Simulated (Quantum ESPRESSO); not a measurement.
# TiAu: which magnetic order is lowest

Does TiAu prefer parallel or opposed moments?

Calculated with Quantum ESPRESSO 7.5; PBEsol; plane waves with GBRV 1.5 PBEsol potentials, no spin-orbit coupling.

**What experiment says.**

“Novel Itinerant Antiferromagnet TiAu” (2014, arxiv:1409.0811) reports for TiAu, orthorhombic Pmma, by neutron diffraction (arc-melted polycrystal): moment (ordered moment per Ti, spin assumed perpendicular to b) 0.15 μB [estimated from a weak magnetic peak seen in a difference pattern, with an assumed spin …].

## 1. The starting structure

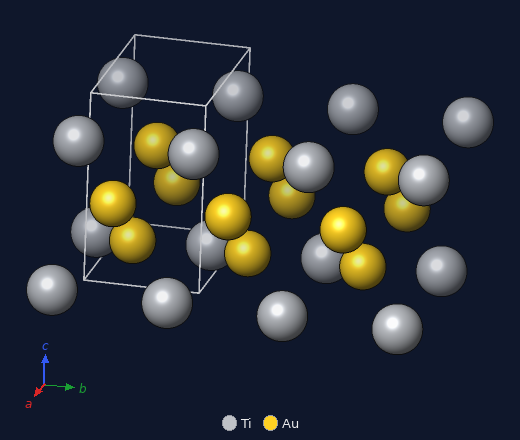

The starting structure, seen slightly off an axis (titanium light grey, gold yellow). 2×3×1 cells are drawn. Some periodic images of atoms are drawn too.

Coordinates:

```cif
data_structure
_symmetry_space_group_name_H-M 'Pmma'
_symmetry_Int_Tables_number 51
_cell_length_a 4.6151
_cell_length_b 2.9552
_cell_length_c 4.9475
_cell_angle_alpha 90.000
_cell_angle_beta 90.000
_cell_angle_gamma 90.000
_cell_volume 67.48
loop_
_atom_site_label
_atom_site_type_symbol
_atom_site_symmetry_multiplicity
_atom_site_Wyckoff_symbol
_atom_site_fract_x
_atom_site_fract_y
_atom_site_fract_z
_atom_site_occupancy
Ti1 Ti 2 e 0.25000 0.00000 0.82019 1
Au1 Au 2 f 0.25000 0.50000 0.32411 1
```

The cell comes from Materials Project 2023-11-01, a database of computed structures, and need not be the stable phase.

## 2. Run 1, typed as ferro ++

The signs are those of the starting moments on the seeded atoms, the atoms that are given a moment.

pw.in

```
&CONTROL
  calculation = 'scf'
  prefix = 'pwscf'
  outdir = './tmp'
  pseudo_dir = './pseudo'
  disk_io = 'nowf'
/
&SYSTEM
  ibrav = 0
  celldm(1) = 8
  nat = 4
  ntyp = 2
  ecutwfc = 40
  ecutrho = 280
  nbnd = 33
  occupations = 'smearing'
  smearing = 'fd'
  degauss = 0.00734986
  nspin = 2
  starting_magnetization(1) = 0.0833
  starting_magnetization(2) = 0
/
&ELECTRONS
  conv_thr = 8d-09
  electron_maxstep = 150
  mixing_beta = 0.3
/
ATOMIC_SPECIES
Ti     47.8670 ti_pbesol_v1.4.uspp.F.UPF
Au    196.9666 au_pbesol_v1.uspp.F.UPF
CELL_PARAMETERS alat
   1.0901526168627    0.0000000000000    0.0000000000000
   0.0000000000000    0.6980635076285    0.0000000000000
   0.0000000000000    0.0000000000000    1.1686805710032
ATOMIC_POSITIONS crystal
Ti      0.2500000000    0.0000000000    0.8201905100
Ti      0.7500000000    0.0000000000    0.1798094900
Au      0.2500000000    0.5000000000    0.3241104800
Au      0.7500000000    0.5000000000    0.6758895200
K_POINTS automatic
10 16 10 0 0 0
```

On the command line:

```bash
$ OMP_NUM_THREADS=1 mpirun -n 4 pw.x -nk 4 -in pw.in > pw.out
```

What it wrote:

```text
Program PWSCF v.7.5 starts

     Message from routine setup:
     using ibrav=0 with symmetry is DISCOURAGED, use correct ibrav instead

     K-points division:     npool     =       4
     Subspace diagonalization in iterative solution of the eigenvalue problem:

     G-vector sticks info
     --------------------
     sticks:   dense  smooth     PW     G-vecs:    dense   smooth      PW
     Sum        1083     621    191                35975    15553    2731

     Using Slab Decomposition

     bravais-lattice index     =            0
     lattice parameter (alat)  =       8.0000  a.u.
     unit-cell volume          =     455.3528 (a.u.)^3
     number of atoms/cell      =            4
     number of atomic types    =            2
     number of electrons       =        46.00
     number of Kohn-Sham states=           33
     kinetic-energy cutoff     =      40.0000  Ry
     charge density cutoff     =     280.0000  Ry
     scf convergence threshold =      8.0E-09
     mixing beta               =       0.3000
     number of iterations used =            8  plain     mixing
     Exchange-correlation= SLA  PW   PSX  PSC
                           (   1   4  10   8   0   0   0)

     celldm(1)=   8.000000  celldm(2)=   0.000000  celldm(3)=   0.000000
     celldm(4)=   0.000000  celldm(5)=   0.000000  celldm(6)=   0.000000

     crystal axes: (cart. coord. in units of alat)
               a(1) = (   1.090153   0.000000   0.000000 )
               a(2) = (   0.000000   0.698064   0.000000 )
               a(3) = (   0.000000   0.000000   1.168681 )

     reciprocal axes: (cart. coord. in units 2 pi/alat)
               b(1) = (  0.917303  0.000000  0.000000 )
               b(2) = (  0.000000  1.432534  0.000000 )
               b(3) = (  0.000000  0.000000  0.855666 )

     PseudoPot. # 1 for Ti read from file:
     ti_pbesol_v1.4.uspp.F.UPF
     Pseudo is Ultrasoft + core correction, Zval = 12.0
     Generated by new atomic code, or converted to UPF format
     Using radial grid of  851 points,  6 beta functions with:
                l(1) =   0
                l(2) =   0
                l(3) =   1
                l(4) =   1
                l(5) =   2
                l(6) =   2
     Q(r) pseudized with  6 coefficients,  rinner =    1.000   1.000   1.000
                                                       1.000   1.000

     PseudoPot. # 2 for Au read from file:
     au_pbesol_v1.uspp.F.UPF
     Pseudo is Ultrasoft + core correction, Zval = 11.0
     Generated by new atomic code, or converted to UPF format
     Using radial grid of  985 points,  7 beta functions with:
                l(1) =   0
                l(2) =   0
                l(3) =   1
                l(4) =   1
                l(5) =   2
                l(6) =   2
                l(7) =   3
     Q(r) pseudized with  6 coefficients,  rinner =    1.900   1.900   1.900
                                                       1.900   1.900   1.900
                                                       1.900

     atomic species   valence    mass     pseudopotential
     Ti               12.00    47.86700     Ti( 1.00)
     Au               11.00   196.96660     Au( 1.00)

     Starting magnetic structure
     atomic species   magnetization
     Ti              0.083
     Au              0.000

      8 Sym. Ops., with inversion, found ( 4 have fractional translation)

   Cartesian axes

     site n.     atom                  positions (alat units)
         1        Ti     tau(   1) = (   0.2725382   0.0000000   0.9585407  )
         2        Ti     tau(   2) = (   0.8176145   0.0000000   0.2101399  )
         3        Au     tau(   3) = (   0.2725382   0.3490318   0.3787816  )
         4        Au     tau(   4) = (   0.8176145   0.3490318   0.7898990  )

     number of k points=   324  Fermi-Dirac smearing, width (Ry)=  0.0073

     Number of k-points >= 100: set verbosity='high' to print them.

     Dense  grid:    35975 G-vectors     FFT dimensions: (  48,  30,  50)

     Smooth grid:    15553 G-vectors     FFT dimensions: (  36,  24,  40)

     Check: negative core charge=   -0.000003
     Generating pointlists ...
     new r_m :   0.2759 (alat units)  2.2072 (a.u.) for type    1
     new r_m :   0.2759 (alat units)  2.2072 (a.u.) for type    2

     Initial potential from superposition of free atoms

     starting charge      43.9997, renormalised to      46.0000

     negative rho (up, down):  1.503E-03 1.271E-03
     Starting wfcs are   38 randomized atomic wfcs

     Self-consistent Calculation

     iteration #  1     ecut=    40.00 Ry     beta= 0.30
     Davidson diagonalization with overlap
     ethr =  1.00E-02,  avg # of iterations =  3.0

     negative rho (up, down):  8.893E-04 9.234E-04

     total energy              =    -461.47736093 Ry
     estimated scf accuracy    <      16.75078999 Ry

     total magnetization       =     0.76 Bohr mag/cell
     absolute magnetization    =     1.33 Bohr mag/cell

     iteration #  2     ecut=    40.00 Ry     beta= 0.30
     Davidson diagonalization with overlap
     ethr =  1.00E-02,  avg # of iterations =  3.6

     negative rho (up, down):  1.047E-03 1.078E-03

     total energy              =    -467.86990137 Ry
     estimated scf accuracy    <       9.37229163 Ry

     total magnetization       =     0.15 Bohr mag/cell
     absolute magnetization    =     0.16 Bohr mag/cell

     iteration #  3     ecut=    40.00 Ry     beta= 0.30
     Davidson diagonalization with overlap
     ethr =  1.00E-02,  avg # of iterations =  1.9

     negative rho (up, down):  1.171E-03 1.277E-03

     total energy              =    -467.29751852 Ry
     estimated scf accuracy    <       2.26507693 Ry

     total magnetization       =     0.62 Bohr mag/cell
     absolute magnetization    =     0.63 Bohr mag/cell

     [... further iterations left out ...]

     iteration # 17     ecut=    40.00 Ry     beta= 0.30
     Davidson diagonalization with overlap
     ethr =  1.57E-09,  avg # of iterations =  3.6

     negative rho (up, down):  6.893E-04 1.339E-03

     total energy              =    -467.91843751 Ry
     estimated scf accuracy    <       0.00000026 Ry

     total magnetization       =     1.53 Bohr mag/cell
     absolute magnetization    =     1.55 Bohr mag/cell

     iteration # 18     ecut=    40.00 Ry     beta= 0.30
     Davidson diagonalization with overlap
     ethr =  5.55E-10,  avg # of iterations =  4.0

     negative rho (up, down):  6.811E-04 1.347E-03

     total energy              =    -467.91843521 Ry
     estimated scf accuracy    <       0.00000042 Ry

     total magnetization       =     1.50 Bohr mag/cell
     absolute magnetization    =     1.52 Bohr mag/cell

     iteration # 19     ecut=    40.00 Ry     beta= 0.30
     Davidson diagonalization with overlap
     ethr =  5.55E-10,  avg # of iterations =  4.0

     negative rho (up, down):  6.825E-04 1.346E-03

     total energy              =    -467.91844898 Ry
     estimated scf accuracy    <       0.00000004 Ry

     total magnetization       =     1.53 Bohr mag/cell
     absolute magnetization    =     1.56 Bohr mag/cell

     iteration # 20     ecut=    40.00 Ry     beta= 0.30
     Davidson diagonalization with overlap
     ethr =  8.02E-11,  avg # of iterations =  2.7

     negative rho (up, down):  6.829E-04 1.346E-03

     Magnetic moment per site  (integrated on atomic sphere of radius R)
     atom   1 (R=0.276)  charge= 10.3493  magn=  0.6068
     atom   2 (R=0.276)  charge= 10.3493  magn=  0.6068
     atom   3 (R=0.276)  charge=  9.3074  magn=  0.0239
     atom   4 (R=0.276)  charge=  9.3074  magn=  0.0239

     End of self-consistent calculation

     Number of k-points >= 100: set verbosity='high' to print the bands.

     the Fermi energy is    14.9927 ev

!    total energy              =    -467.91844923 Ry
     estimated scf accuracy    <          6.1E-09 Ry
     smearing contrib. (-TS)   =      -0.00990584 Ry
     internal energy E=F+TS    =    -467.90854339 Ry

     The total energy is F=E-TS. E is the sum of the following terms:
     one-electron contribution =     -56.77873084 Ry
     hartree contribution      =      63.99005608 Ry
     xc contribution           =    -159.60041977 Ry
     ewald contribution        =    -315.51944886 Ry

     total magnetization       =     1.53 Bohr mag/cell
     absolute magnetization    =     1.55 Bohr mag/cell

     convergence has been achieved in  20 iterations

=------------------------------------------------------------------------------=
   JOB DONE.
=------------------------------------------------------------------------------=
```

Run time: 6.9 min. Hardware: 4 MPI ranks of Intel Xeon at 2.70GHz, shared host; peak memory 1.2 GiB.

Spin moment in the atom's sphere by atom:

| atom | spin moment in the atom's sphere (μB) |
| --- | --- |
| Ti1 | 0.607 |
| Ti2 | 0.607 |
| Au3 | 0.024 |
| Au4 | 0.024 |

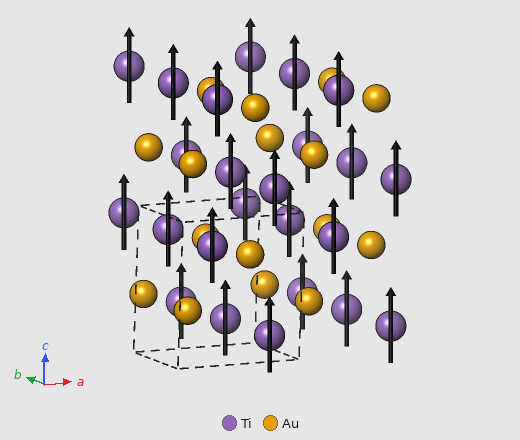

Spin moment in the atom's sphere as arrows, the longest 0.607 μB. Up and down stand for the sign. Arrows give size and sign along the axis of quantisation, drawn up and down the page. 2×2×2 cells are drawn. Some periodic images of atoms are drawn too.

Read from the output:

- smearing term TS: 0.1348 eV
- magnetization: 1.53 μB
- absolute magnetization: 1.551 μB
- final state: ferromagnetic

(Part 1 of 2 ends here.)

[Logs and program files are shortened in this print: banners, set-up blocks, solver, clock and traceback lines can be left out without a mark of their own.]

[Logs are printed without paths, hosts, clocks, repeated set-up lines and the standing remarks that a program may print on its own settings, such as how far it seeks lower states.]

[Hosts, paths, dates, database ids (printed as entryN), source tags and the programs' standing remarks are cut or masked in the printed files.]

[Where a cell is said to come from a database of computed structures, the database is the Materials Project.]
